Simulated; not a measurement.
## H2PdO2 (model structure): what the settings do to the optical spectrum

Aim: to see which settings the spectrum of H2PdO2 (model structure) depends on, and what each costs. The cell was made here by substitution or stacking, whether or not such a phase is known.

Method: DFT, PBE, plane-wave PAW, default files, scalar-relativistic, independent-particle optical response without local fields.

## Step 1: The starting structure

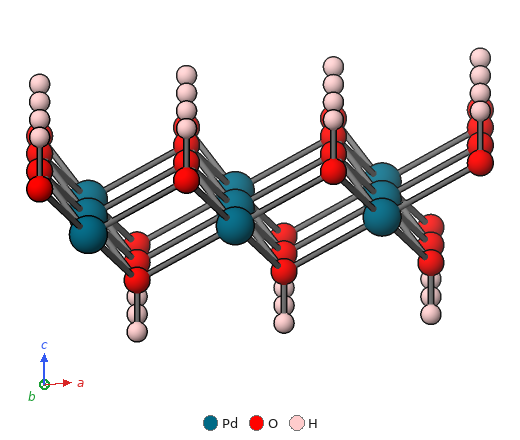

The starting structure, seen nearly edge on (palladium blue, oxygen red, hydrogen pink). 3×3×1 cells are drawn. Some periodic images of atoms are drawn too.

The cell holds 5 atoms: 1 Pd, 2 O and 2 H. Its edges and angles: a = 3.289 Å, b = 3.289 Å, c = 32.102 Å, α = 90.0°, β = 90.0°, γ = 60.4°. All Ni replaced by Pd in a single layer of NiH2O2. Vacuum lies along c. The height across the vacuum is the one that the program set for its solve, not the one typed.

## Step 2: Relaxation

The structure was built or cut out here, so it is relaxed before any spectrum is computed.

This step: DFT, PBE, plane-wave PAW, default files, scalar-relativistic, relaxation.

The input, input.yaml:

```yaml
crystal:
  lattice:
    - [3.28853357, 0.0, 0.0]
    - [1.62457817, 2.85923046, 0.0]
    - [0.0, 0.0, 19.98172411]
  atoms:
    - { symbol: Pd, position: [0.33172704, 0.33172704, 0.5] }
    - { symbol: O, position: [0.66345408, 0.66345408, 0.44681887] }
    - { symbol: O, position: [0.0, 0.0, 0.55318113] }
    - { symbol: H, position: [0.66348674, 0.66348674, 0.3961361] }
    - { symbol: H, position: [0.99996735, 0.99996735, 0.6038639] }
  periodic: [true, true, false]
kpoints:
  mp_grid: { grid: [9, 9, 1] }
scf:
  occupations: { method: fermi_dirac, width: 0.05 }
hamiltonian:
  xc: pbe
  pseudopotentials: { kind: paw }
output:
  forces: true
  stress: true
relax:
  f_tol: 0.02
  max_steps: 50
  cell: {}
```

Run with:

```console
$ dft run input.yaml --threads 4 --pin off --max-ram 8192MiB --backend cpu --events-out ev --progress --plain --runs-dir out
```

Numbers of over 12 decimals in the logs are rounded to 6 here.

The program printed:

```text
[...]
cell:  # Å, volume = 353.4403 Å³
    - [3.526123, -0.058160, 0]
    - [1.691383, 3.094535, 0]
    - [0, 0, 32.101519]
  atoms:
    - { symbol: Pd, position: [0.331727, 0.331727, 0.311227] }
    - { symbol: O, position: [0.659061, 0.659061, 0.283704] }
    - { symbol: O, position: [0.00439309, 0.00439309, 0.338750] }
    - { symbol: H, position: [0.654484, 0.654484, 0.253305] }
    - { symbol: H, position: [1.008970, 1.008970, 0.369150] }
[key lines of the parts left out:]
SCF converged after 5 iterations
Free energy (F): -8136.928095 eV
Fermi energy:    -2.508606 eV
P = ½ c Tr σ = -0.0026 N/m
```

It took 12 s on 4 threads of AMD EPYC 9B45 (Zen 5), shared host; peak memory 0.75 GiB; 43 s of CPU time.

With the open boundary the program solves in a cell lengthened to 32.1 Å along the normal; volumes below are of that cell.

Relaxation path:

```tsv
step	energy less that of the first step (eV)	largest force component (eV/Å)	volume (Å³)
1	0.0000	1.2978	301.84
2	-0.2230	0.5806	325.88
3	-0.2588	0.2265	350.40
4	-0.2720	0.0369	344.49
5	-0.2723	0.0051	344.69
6*	-0.3333	0.0088	344.69
7	-0.3356	0.2069	351.51
8	-0.3360	0.0078	352.96
9	-0.3361	0.0043	353.10
10	-0.3361	0.0123	353.27
11*	-0.3427	0.0116	353.27
12	-0.3427	0.0075	353.44
13*	-0.3428	0.0074	353.44
```

Relaxation steps marked * repeat the geometry before them on a plane-wave basis chosen anew for their cell, so energy and pressure can jump there.

Forces are held to the 4 operations that the run works with; a distortion that breaks them can't arise in this run.

```tsv
cell as run	before	after	change
a (Å)	3.289	3.527	+7.2 %
b (Å)	3.289	3.527	+7.2 %
γ (°)	60.40	62.29	+3.1 %
```

The atoms that moved most (Å, along periodic axes as changes of fractional coordinates times the final cell, across vacuum about the mean position):

```tsv
atom	dx	dy	dz	length
H5	0.047	0.027	-0.216	0.223
H4	-0.047	-0.027	0.216	0.223
O3	0.023	0.013	-0.179	0.181
O2	-0.023	-0.013	0.179	0.181
```

The relaxation ends with a largest force component of 0.0074 eV/Å.

## Step 3: Spectrum

The spectrum is a sum over vertical transitions between filled and empty bands at the fixed density, so many empty bands are needed.

This step: DFT, PBE, plane-wave PAW, default files, scalar-relativistic, independent-particle optical response without local fields.

The input, input.yaml:

```yaml
crystal:
  lattice:
    - [3.5261227239, -0.0581595272, 0.0]
    - [1.6913832236, 3.0945349869, 0.0]
    - [0.0, 0.0, 18.72]
  atoms:
    - { symbol: Pd, position: [0.331727042, 0.331727042, 0.5] }
    - { symbol: O, position: [0.659060995, 0.659060995, 0.452802436] }
    - { symbol: O, position: [0.004393089, 0.004393089, 0.547197564] }
    - { symbol: H, position: [0.6544841041, 0.6544841041, 0.4006731307] }
    - { symbol: H, position: [1.0089699799, 1.0089699799, 0.5993268693] }
kpoints:
  mp_grid: { grid: [11, 11, 1] }
scf:
  occupations: { method: fermi_dirac, width: 0.05 }
hamiltonian:
  xc: pbe
  pseudopotentials: { kind: paw }
output:
  optics:
    e_range: [0, 20]
    de: 0.05
    sigma: 0.1
    drude_damping: 0.1
    nscf_kmesh: { grid: [16, 16, 1] }
    bands: { spectra_wanted_up_to: 20 }
```

The program printed:

```text
[...]
Crystal: 5 atoms, lattice volume = 206.109 Å³
Basis set: ecut = 420 eV, 3983 PW (Γ)
Bands: 21, of which v1, the nominal top of the filled ones, is band 16 counted from 1 (15 counted from 0)
[...]
k-points: 36 of 121
[...]
SCF 1 converged in 10 iterations: F = -8136.929005 eV  dr2 = 1.49e-12
[...]
SCF converged after 10 iterations
Free energy (F): -8136.929005 eV
[...]
Fermi energy:    -0.082853 eV
[...]
(head of the table of spectra)
# intraband_term = drude
# n_periodic_directions = 2
# eps1_interband_at_0(xx yy zz xy xz yz) = 8.607910 10.818925 1.878982 -1.945675 -0.030600 -0.017808
# eps1_interband_at_0_completed(xx yy zz) = 8.640605 10.851970 1.909737
# k_sum = mesh_cells
# eps2_relative_error = 0.0059
# drude_weight_relative_error = 0.0104
# eps1_interband_at_0_relative_error = 0.0080
# f_sum_interband_n_eff(xx yy zz) = 16.248511 16.060798 17.561820
# f_sum_interband_n_eff_momentum_only(xx yy zz) = 13.229126 13.000140 14.354689
# fermi_ev = -0.083816
# fermi_mp_grid = 16 16 1
# fermi_mp_shift = 0 0 0
# occupation_method = fermi_dirac
# smearing_width_ev = 5e-2
# drude_damping_ev = 1e-1
# drude_plasma_energy_squared_ev2(xx yy zz xy xz yz) = 2.714897 3.331172 0.000000 -0.542317 0.000000 0.000000
# drude_plasma_energy_ev(xx yy zz) = 1.647694 1.825150 0.000000
# f_sum_intraband_n_eff(xx yy zz) = 0.405822 0.497942 0.000000
# f_sum_n_eff(xx yy zz) = 16.654332 16.558741 17.561820 of n_electrons = 32.000000
```

It took 22 s on 4 threads; peak memory 1.7 GiB; 83 s of CPU time.

Numbers from this step:

```
strongest absorbance peak                           : 4.557 eV
peak absorbance                                     : 7.599 %
bands summed                                        : 95
spectra valid up to                                 : 28.05 eV
program's estimate of the k-sum error in Im epsilon : 0.59 %
electrons in the f-sum                              : 16.65
```

The absorbance of the free sheet has structure finer than the step of the table below, so its rows give means over 1 eV, whole bins alone (the curve runs from 0.3 to 20 eV). Peaks (eV: height): E ∥ x 0.4: 5.47, 0.8: 5.59, 4.5: 7.60, 4.9: 7.02, 12.3: 6.29, 14.5: 5.60, 15.8: 5.80; E ∥ y 0.4: 8.30, 2.4: 3.60, 4.4: 6.69, 9.2: 3.68, 12.3: 6.27, 14.5: 5.32, 15.8: 5.43.

Absorbance of the free sheet against photon energy; means over each step:

```tsv
photon energy (eV)	E ∥ x (%)	E ∥ y (%)
1	2.38	1.67
2	1.93	1.95
3	0.497	0.539
4	3.80	3.72
5	4.70	3.74
6	1.83	1.71
7	1.38	1.29
8	2.76	2.50
9	3.17	2.89
10	2.58	2.36
11	3.92	3.89
12	5.20	5.18
13	4.64	4.74
14	4.17	4.33
15	4.82	4.80
16	5.17	4.99
17	4.38	4.65
18	4.04	3.98
19	4.45	4.48
```

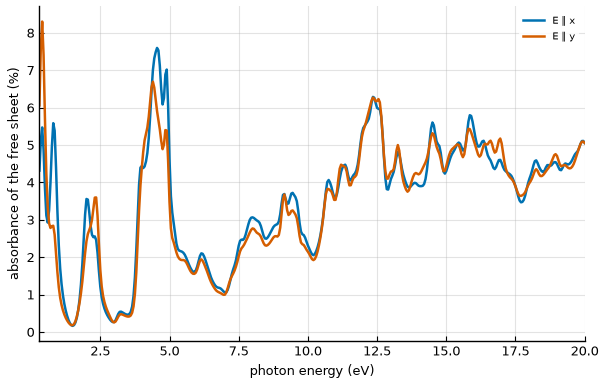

Absorbance of the free sheet, plotted against photon energy.

## Step 4: Open boundary along the normal

Images of the sheet along the normal can still act on each other, so their distance or their coupling is changed.

Edit input.yaml of step 3 so:

```diff
@@ -11,2 +11,3 @@
     - { symbol: H, position: [1.0089699799, 1.0089699799, 0.5993268693] }
+  periodic: [true, true, false]
 kpoints:
```

The program printed:

```text
[...]
Crystal: 5 atoms, lattice volume = 343.928 Å³
Basis set: ecut = 420 eV, 6657 PW (Γ)
Bands: 21, of which v1, the nominal top of the filled ones, is band 16 counted from 1 (15 counted from 0)
[...]
k-points: 36 of 121
[...]
SCF 1 converged in 10 iterations: F = -8136.929141 eV  dr2 = 3.41e-12
[...]
SCF converged after 10 iterations
Free energy (F): -8136.929141 eV
[...]
Fermi energy:    -2.500179 eV
[...]
(head of the table of spectra)
# intraband_term = drude
# n_periodic_directions = 2
[...]
# eps1_interband_at_0_completed(xx yy zz) = 5.577794 6.902383 1.545029
# k_sum = mesh_cells
# eps2_relative_error = 0.0063
# drude_weight_relative_error = 0.0105
# eps1_interband_at_0_relative_error = 0.0079
# f_sum_interband_n_eff(xx yy zz) = 16.242102 16.058657 17.563930
# f_sum_interband_n_eff_momentum_only(xx yy zz) = 13.226215 12.999093 14.349477
# fermi_ev = -2.501130
# fermi_mp_grid = 16 16 1
# fermi_mp_shift = 0 0 0
# occupation_method = fermi_dirac
# smearing_width_ev = 5e-2
# drude_damping_ev = 1e-1
[...]
# drude_plasma_energy_ev(xx yy zz) = 1.275600 1.412957 0.000000
# f_sum_intraband_n_eff(xx yy zz) = 0.405866 0.497980 0.000000
# f_sum_n_eff(xx yy zz) = 16.647968 16.556637 17.563930 of n_electrons = 32.000000
```

Run time: 39 s. Hardware: 4 threads; peak memory 2.9 GiB; 2.5 min of CPU time.

Numbers from this step:

```
strongest absorbance peak                           : 4.556 eV
peak absorbance                                     : 7.602 %
bands summed                                        : 137
spectra valid up to                                 : 27.87 eV
program's estimate of the k-sum error in Im epsilon : 0.63 %
```

The absorbance of the free sheet, E ∥ x has structure finer than the step of the table below, so its rows give means over 1 eV, whole bins alone (the curve runs from 0.3 to 20 eV). Peaks (eV: height): base run 0.4: 5.47, 0.8: 5.59, 4.5: 7.60, 4.9: 7.02, 12.3: 6.29, 14.5: 5.60, 15.8: 5.80; open boundary along the normal 0.4: 5.47, 0.8: 5.58, 4.5: 7.60, 4.9: 7.01, 9.2: 3.69, 12.7: 6.20, 15.9: 5.42.

The runs together, line E ∥ x. The absorbance of the free sheet, E ∥ x by photon energy; means over each step:

```tsv
photon energy (eV)	base run (%)	open boundary along the normal (%)
1	2.38	2.38
2	1.93	1.93
3	0.497	0.496
4	3.80	3.80
5	4.70	4.70
6	1.83	1.76
7	1.38	1.48
8	2.76	2.77
9	3.17	3.08
10	2.58	2.81
11	3.92	3.57
12	5.20	5.30
13	4.64	4.69
14	4.17	4.11
15	4.82	4.96
16	5.17	5.09
17	4.38	4.40
18	4.04	4.07
19	4.45	4.40
```

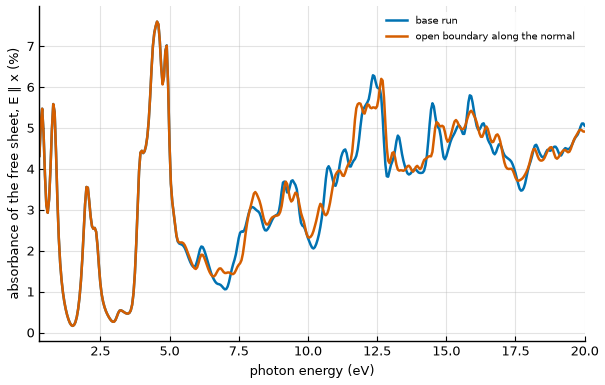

Absorbance of the free sheet, E ∥ x against photon energy.

The strongest peak stays at 4.56 eV, at 1.8 times the base run's time.

## Step 5: Outcome

```
strongest absorbance peak : 4.56 eV
peak absorbance           : 7.60 %
```

In the base run the highest peak of the absorbance, the carriers’ rise at the lowest energies apart, is 7.6 % of normally incident light, at 4.56 eV (E ∥ x, up to 20 eV). The carriers' damping of 0.1 eV is typed, not computed; it shapes the response at the lowest energies. The run has no spin polarisation; magnetic order or correlation, untested here, could change the spectrum. In the base run the cell is 18.7 Å high, and the in-plane polarisability is (ε − 1) times that height over 4π; a run in another cell uses its own height. The Fermi-Dirac width of 0.05 eV acts as an electron temperature of 580 K in the carriers' term.

[Logs are printed without paths, hosts, clocks, repeated set-up lines and the standing remarks that a program may print on its own settings, such as how far it seeks lower states.]

[Hosts, paths, dates, database ids (printed as entryN), source tags and the programs' standing remarks are cut or masked in the printed files.]
